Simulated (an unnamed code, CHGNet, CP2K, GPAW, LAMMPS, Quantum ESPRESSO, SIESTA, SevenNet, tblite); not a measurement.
# Quantum ESPRESSO on aqueous Cs+ and SO4 2-, 1.7 mol of salt per kg of water at 360 K (106 atoms): settings compared

How far do other settings of Quantum ESPRESSO move the forces in aqueous Cs+ and SO4 2-, 1.7 mol of salt per kg of water at 360 K (106 atoms)? One run of the same program serves as the yardstick.

Main program and level: Quantum ESPRESSO 7.5; the method is named at each step.

## (1) The starting structure

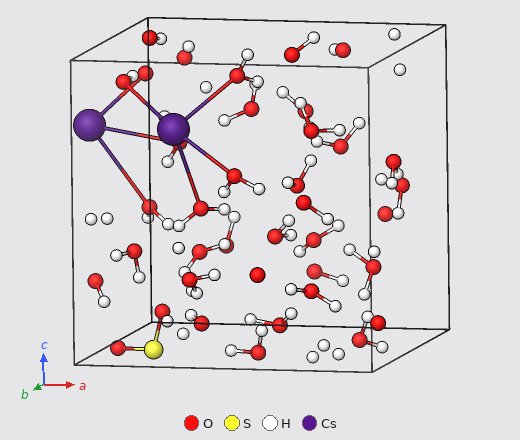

The cell as given, slightly off an axis (oxygen red, sulfur yellow, hydrogen white, caesium purple). Bonds to atoms that aren't drawn are left out. Some periodic images of atoms are drawn too.

The cell holds 106 atoms: 37 O, 1 S, 66 H and 2 Cs. Its edges and angles: a = 10.287 Å, b = 10.287 Å, c = 10.287 Å, α = 90.0°, β = 90.0°, γ = 90.0°. 33 H2O, 2 Cs+, 1 SO4 2- placed at random, at 1.46 g/cm³; overlaps pushed apart, then 10 ps at 420 K with Joung-Cheatham ions (J. Phys. Chem. B 112, 9020 (2008)); MMFF94 bonds, angles, torsions, charges and radii (Halgren, J. Comput. Chem. 17, 490 (1996)) in harmonic and 12-6 forms; SPC/E water (Berendsen, Grigera and Straatsma, J. Phys. Chem. 91, 6269 (1987)). Snapshot after 20 ps at 360 K and fixed volume.

The yardstick, on the same geometry:

| Quantity | Value |
| --- | --- |
| method | Kohn-Sham DFT, PBE, SSSP efficiency 1.3.0 pseudopotentials, plane waves (Quantum ESPRESSO 7.5); sssp-pbe-1.3.0-efficiency, cutoffs 60/480 Ry, Γ point |
| r.m.s. force component | 0.6778 eV/Å |
| longest force | 3.947 eV/Å |
| pressure | 0.31 GPa |
| gap (highest filled to lowest empty level) | 4.14 eV |
| time | 2.8 min on 2 MPI ranks of Arm Neoverse V2, shared host |
| CPU time | 5.6 min |

## (2) PBE+D3(BJ), sssp-1.3.0-efficiency, 60/480 Ry

Method: Kohn-Sham DFT, PBE+D3(BJ), SSSP efficiency 1.3.0 pseudopotentials, plane waves.

pw.in

```
&control
  calculation = 'scf'
  pseudo_dir = './pseudo'
  outdir = './tmp'
  disk_io = 'none'
  tprnfor = .true.
  tstress = .true.
/
&system
  ibrav = 0
  nat = 106
  ntyp = 4
  ecutwfc = 60
  ecutrho = 480
  nosym = .true.
  occupations = 'smearing'
  smearing = 'fd'
  degauss = 0.003675
  vdw_corr = 'dft-d3'
  dftd3_version = 4
  dftd3_threebody = .false.
/
&electrons
  conv_thr = 5.3e-07
  electron_maxstep = 100
  mixing_beta = 0.4
  mixing_mode = 'plain'
  diagonalization = 'david'
/
ATOMIC_SPECIES
O 15.999 O.upf
S 32.060 S.upf
H 1.008 H.upf
Cs 132.905 Cs.upf
CELL_PARAMETERS angstrom
10.28660 0.00000 0.00000
0.00000 10.28660 0.00000
0.00000 0.00000 10.28660
ATOMIC_POSITIONS crystal
O 0.33369 0.81119 0.99038
S 0.20575 0.76501 0.02262
O 0.11230 0.86468 0.03966
O 0.16794 0.68239 0.91656
O 0.21565 0.68485 0.13646
O 0.57116 0.29467 0.50341
H 0.61995 0.29911 0.58738
H 0.51926 0.21252 0.50040
O 0.36006 0.00977 0.16509
H 0.35073 0.93655 0.10182
H 0.39256 0.97529 0.24998
O 0.51511 0.99864 0.40443
H 0.59788 0.00875 0.35446
H 0.53509 0.96700 0.49416
O 0.47986 0.51949 0.78450
H 0.40110 0.56598 0.75154
H 0.50433 0.55496 0.87164
O 0.23145 0.89382 0.50913
H 0.27875 0.83660 0.44637
H 0.25019 0.98696 0.48853
O 0.93977 0.35747 0.52226
H 0.89201 0.43678 0.55191
H 0.92161 0.34205 0.42801
O 0.32548 0.15986 0.50992
H 0.39542 0.11183 0.46246
H 0.31361 0.24767 0.46992
O 0.84745 0.10788 0.56247
H 0.88227 0.19424 0.53451
H 0.82662 0.05440 0.48400
O 0.80616 0.98278 0.32380
H 0.75802 0.02979 0.25364
H 0.89560 0.96084 0.29264
O 0.55480 0.04115 0.64686
H 0.51750 0.03241 0.73621
H 0.65160 0.04788 0.65268
O 0.28038 0.42162 0.43906
H 0.36937 0.46046 0.44383
H 0.22177 0.48095 0.38911
O 0.35312 0.72194 0.34089
H 0.41948 0.65281 0.35731
H 0.29470 0.69419 0.26832
O 0.53741 0.68990 0.01006
H 0.46228 0.75004 0.02380
H 0.53033 0.61470 0.07127
O 0.09063 0.55708 0.31356
H 0.01550 0.50017 0.28976
H 0.11908 0.60753 0.23548
O 0.76348 0.01102 0.01705
H 0.77971 0.91652 0.03307
H 0.84041 0.04995 0.97216
O 0.86312 0.44240 0.26413
H 0.79104 0.47024 0.32313
H 0.83006 0.43711 0.17286
O 0.72910 0.69314 0.38453
H 0.70576 0.78416 0.35960
H 0.81281 0.69354 0.43396
[... 46 atom lines left out ...]
H 0.38836 0.20955 0.91682
H 0.45382 0.33650 0.84754
Cs 0.01560 0.82526 0.76294
Cs 0.15880 0.29650 0.67854
K_POINTS gamma
```

The run is started by

```
> OMP_NUM_THREADS=1 mpirun -np 2 pw.x -in pw.in > output.txt
```

The program printed:

```text
Program PWSCF
     gamma-point specific algorithms are used
     Parallelization info
     sticks:   dense  smooth     PW     G-vecs:    dense   smooth      PW
     Min        7213    3601    894               652251   230667   28870
     Max        7220    3608    895               652252   230668   28877
     Sum       14433    7209   1789              1304503   461335   57747
     bravais-lattice index     =            0
     lattice parameter (alat)  =      19.4389  a.u.
     unit-cell volume          =    7345.3443 (a.u.)^3
     number of atoms/cell      =          106
     number of atomic types    =            4
     number of electrons       =       312.00
     number of Kohn-Sham states=          187
     kinetic-energy cutoff     =      60.0000  Ry
     charge density cutoff     =     480.0000  Ry
     scf convergence threshold =      5.3E-07
     mixing beta               =       0.4000
     number of iterations used =            8  plain     mixing
     Exchange-correlation= SLA  PW   PBE  PBE
                           (   1   4   3   4   0   0   0)
     crystal axes: (cart. coord. in units of alat)
               a(1) = (   1.000000   0.000000   0.000000 )
               a(2) = (   0.000000   1.000000   0.000000 )
               a(3) = (   0.000000   0.000000   1.000000 )
     reciprocal axes: (cart. coord. in units 2 pi/alat)
               b(1) = (  1.000000  0.000000  0.000000 )
               b(2) = (  0.000000  1.000000  0.000000 )
               b(3) = (  0.000000  0.000000  1.000000 )
     PseudoPot. # 1 for O :
     Pseudo is Projector augmented-wave + core cor, Zval =  6.0
     PseudoPot. # 2 for S :
     Pseudo is Ultrasoft + core correction, Zval =  6.0
     PseudoPot. # 3 for H :
     Pseudo is Ultrasoft, Zval =  1.0
     PseudoPot. # 4 for Cs:
     Pseudo is Ultrasoft + core correction, Zval =  9.0
     atomic species   valence    mass     pseudopotential
     O                 6.00    15.99900     O ( 1.00)
     S                 6.00    32.06000     S ( 1.00)
     H                 1.00     1.00800     H ( 1.00)
     Cs                9.00   132.90500     Cs( 1.00)
     No symmetry found
   Cartesian axes
     --------------------------------------------
     DFT-D3 Dispersion Correction (no 3-body):
     --------------------------------------------
       Reference C6 values for interpolation:
         atom   Coordination number   C6
         H          0.912             6.05
         H          0.000            15.18
         O          0.000            31.01
         O          0.993            25.63
         O          1.989            20.74
         S          0.000           268.01
         S          0.995           261.99
         S          1.990           251.62
         Cs         0.000         18661.46
         Cs         0.991          1298.18
       Values used:
         atom   Coordination number  R0_AB[au]  C6      C8
         O          1.320            2.345     24.58    496.00
         S          5.087            3.128    251.62  12327.25
         O          2.054            2.345     20.79    419.59
         O          2.140            2.345     20.77    419.09
         O          1.181            2.345     25.25    509.46
         O          2.045            2.345     20.80    419.67
[...]
H          1.190            2.062      6.09     73.56
         Cs        15.547            4.778   1298.18 473131.84
         Cs        11.392            4.778   1298.18 473131.84
         Molecular C6 ( Ry / a.u.^6 ) =    170181.57
     number of k points=     1  Fermi-Dirac smearing, width (Ry)=  0.0037
                       cart. coord. in units 2pi/alat
        k(    1) = (   0.0000000   0.0000000   0.0000000), wk =   2.0000000
     Dense  grid:   652252 G-vectors     FFT dimensions: ( 135, 135, 135)
     Smooth grid:   230668 G-vectors     FFT dimensions: (  96,  96,  96)
     Initial potential from superposition of free atoms
     starting charge     311.9205, renormalised to     312.0000
     Starting wfcs are  244 randomized atomic wfcs
     Self-consistent Calculation
     iteration #  1     ecut=    60.00 Ry     beta= 0.40
     total energy              =   -1768.67097668 Ry
     estimated scf accuracy    <      12.95779337 Ry
     iteration #  2     ecut=    60.00 Ry     beta= 0.40
     total energy              =   -1771.59552910 Ry
     estimated scf accuracy    <       0.62926771 Ry
     iteration #  3     ecut=    60.00 Ry     beta= 0.40
     total energy              =   -1771.55801691 Ry
     estimated scf accuracy    <       0.27860985 Ry
     iteration #  4     ecut=    60.00 Ry     beta= 0.40
     total energy              =   -1771.58650831 Ry
     estimated scf accuracy    <       0.07940548 Ry
     iteration #  5     ecut=    60.00 Ry     beta= 0.40
     total energy              =   -1771.59105212 Ry
     estimated scf accuracy    <       0.00637078 Ry
     iteration #  6     ecut=    60.00 Ry     beta= 0.40
     total energy              =   -1771.59348747 Ry
     estimated scf accuracy    <       0.00057580 Ry
     iteration #  7     ecut=    60.00 Ry     beta= 0.40
     total energy              =   -1771.59364734 Ry
     estimated scf accuracy    <       0.00004755 Ry
     iteration #  8     ecut=    60.00 Ry     beta= 0.40
     total energy              =   -1771.59365532 Ry
     estimated scf accuracy    <       0.00000675 Ry
     iteration #  9     ecut=    60.00 Ry     beta= 0.40
     total energy              =   -1771.59365793 Ry
     estimated scf accuracy    <       0.00000061 Ry
     iteration # 10     ecut=    60.00 Ry     beta= 0.40
     End of self-consistent calculation
          k = 0.0000 0.0000 0.0000 ( 28874 PWs)   bands (ev):
   -26.2873 -22.1899 -21.6738 -21.5298 -20.7955 -20.7001 -20.5824 -20.5719
   -20.4292 -20.3673 -20.3361 -20.3278 -20.2866 -20.2430 -20.1613 -20.1293
   -20.1147 -20.0183 -19.9467 -19.8827 -19.8487 -19.7946 -19.7803 -19.7219
   -19.7161 -19.6438 -19.5433 -19.4854 -19.4397 -19.3061 -19.1951 -19.1623
   -19.1442 -19.0941 -19.0580 -18.9834 -18.9528 -18.9262 -18.8299 -11.4798
    -9.9084  -9.7946  -9.6246  -8.9639  -8.8869  -8.7940  -8.6975  -8.6658
[...]
4.8730   4.9821   5.2203   5.5362   5.5971   5.6665   5.7651   5.9004
     6.0784   6.1484   6.1565   6.2580   6.3135   6.4228   6.5707   6.6105
     6.6445   6.7183   6.8596   6.8649   6.9489   7.0702   7.1067   7.2528
     7.3610   7.3796   7.5645
     the Fermi energy is     1.5298 ev
!    total energy              =   -1771.59365832 Ry
     estimated scf accuracy    <       0.00000003 Ry
     smearing contrib. (-TS)   =      -0.00000000 Ry
     internal energy E=F+TS    =   -1771.59365832 Ry
     The total energy is F=E-TS. E is the sum of the following terms:
     one-electron contribution =   -1122.11946437 Ry
     hartree contribution      =     677.09024583 Ry
     xc contribution           =    -392.19781345 Ry
     ewald contribution        =    -582.34668805 Ry
     DFT-D3 Dispersion         =      -0.34348823 Ry
     one-center paw contrib.   =    -351.67645005 Ry
     convergence has been achieved in  10 iterations
     Forces acting on atoms (cartesian axes, Ry/au):
     atom    1 type  1   force =     0.07113817    0.10410433   -0.01395916
     atom    2 type  2   force =     0.07879091   -0.08280437   -0.03639305
     atom    3 type  1   force =    -0.09998126    0.11463675    0.02005894
     atom    4 type  1   force =    -0.04362374   -0.08252486   -0.07409382
     atom    5 type  1   force =    -0.01311202   -0.04874144    0.10655491
     atom    6 type  1   force =     0.02033210   -0.01326525    0.03138867
[...]
atom  104 type  3   force =    -0.03617693   -0.01167198    0.00977890
     atom  105 type  4   force =    -0.04697674    0.03585731   -0.04458100
     atom  106 type  4   force =     0.00342261   -0.00642828    0.00391063
     Total force =     0.469820     Total SCF correction =     0.000387
     Computing stress (Cartesian axis) and pressure
          total   stress  (Ry/bohr**3)                   (kbar)     P=       -4.07
  -0.00000643  -0.00003157   0.00001429           -0.95       -4.64        2.10
  -0.00003157  -0.00010250   0.00003660           -4.64      -15.08        5.38
   0.00001429   0.00003660   0.00002602            2.10        5.38        3.83
     Message from routine punch:
     Nothing written, as per user request (disk_io='none')
```

The job ended after 2.8 min (2 MPI ranks of Arm Neoverse V2, shared host; peak memory 2.7 GiB; 5.7 min of CPU time).

Banners, paths, timers and routine set-up lines are dropped from the logs unmarked, and long logs keep their key lines alone; longer cuts are marked.

Numbers from this run, and their distance from the reference:

* r.m.s. force component: 0.6774 eV/Å
* r.m.s. difference of force components: 4.624 meV/Å
* longest difference of force vectors: 20.39 meV/Å
* force difference over r.m.s. force: 0.6822 %
* slope of forces against the reference's: 0.9994
* correlation of force components: 1
* gap (highest filled to lowest empty level): 4.14 eV
* gap difference: 0 eV
* pressure: -0.4067 GPa
* pressure difference: -0.7167 GPa

Length of the force difference by element (eV/Å):

```
element  atoms    mean   most
     Cs      2   0.018  0.020
      H     66  0.0055  0.011
      O     37  0.0091  0.016
      S      1   0.020  0.020
```

Levels nearest the highest filled one (eV from it): -0.71, -0.66, -0.54, -0.48, -0.38, -0.37, -0.27, -0.24, -0.20, -0.20, -0.16, 0.00, 4.14, 5.60, 5.81, 5.85, 6.07, 6.18, 6.42, 6.73, 6.80, 6.87, 6.96, 7.10.

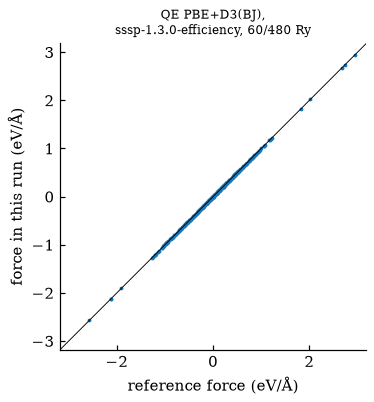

Force components against those of the reference; the line marks equality.

Local excerpt of 10 atoms (numbers count through the whole input) about S2, the only S atom; x, y, z are measured from there.

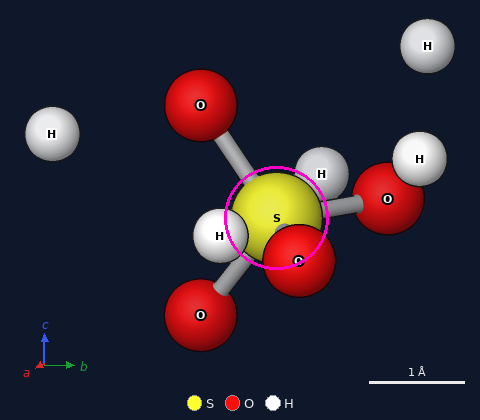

The atoms of the table, within 2.6 Å (arrows a, b, c point along x, y, z); some may hide others; the central atom is ringed.

```
atom      x      y      z  distance (Å)  bonds     Fx     Fy  Fz (eV/Å)
  S2   0.00   0.00   0.00          0.00      4   2.03  -2.13      -0.94
  O3  -0.96   1.03   0.18          1.42      2  -2.57   2.95       0.52
  O5   0.10  -0.82   1.17          1.44      1  -0.34  -1.25       2.74
  O4  -0.39  -0.85  -1.09          1.44      2  -1.12  -2.12      -1.91
  O1   1.32   0.48  -0.33          1.44      1   1.83   2.68      -0.36
 H58  -2.37   0.07   0.29          2.39      1  -0.88  -0.59       0.51
 H10   1.49   1.76   0.81          2.45      1   0.19   0.43       0.66
 H71   0.71  -2.30   0.86          2.56      1  -0.40  -0.69      -0.66
 H73  -1.34   1.34   1.77          2.60      1   0.19   1.18       0.76
 H43   2.64  -0.15   0.01          2.64      1   0.49  -1.08       0.04
```

Forces lie 0.68 % from the reference's, at 1.0 times its CPU time.

Left out of this page: QE PBE, sssp-1.3.0-efficiency, 60/30 Ry (killed or ended with an error).

## (3) What came out

```json
{
  "force difference from the reference": "QE PBE+D3(BJ), sssp-1.3.0-efficiency, 60/480 Ry, 0.68 %",
  "its CPU time": "5.7 min"
}
```

What this shows: In the reference's own program, potentials and cutoffs, a change of model alone moves forces by 0.68 % (QE PBE+D3(BJ), sssp-1.3.0-efficiency, 60/480 Ry). The reference's pressure holds the uncorrected Pulay stress of its 60 Ry basis, so small pressure differences, and their order, may be the reference's own error. The network of contacts between molecules at the start is that of the classical potential that made the cell, and needn't be the one that DFT or experiment would give. The concentration wasn't checked against solubility and may exceed it. The reference's PBE has no dispersion term, which matters for the binding between molecules or layers. The density was typed from a rule of thumb and may lie off the real one at this temperature. The electronic-structure runs sample only Γ, in a cell whose shortest periodic width is 10 Å. Spin–orbit coupling is left out, which matters for the levels of the heavy elements.

[Also dropped from logs without a mark: logging warnings of Python, and SIESTA's first energy breakdown and zero terms.]

[Logs are printed without paths, hosts, clocks, repeated set-up lines and the standing remarks that a program may print on its own settings, such as how far it seeks lower states.]

[Hosts, paths, dates, database ids (printed as entryN), source tags and the programs' standing remarks are cut or masked in the printed files.]

[The MMFF94 radii named for the starting cell were scaled by 0.96; in molecules described by MMFF94, hydrogen bound to N, O or S took a small fixed 12-6 site in their place.]
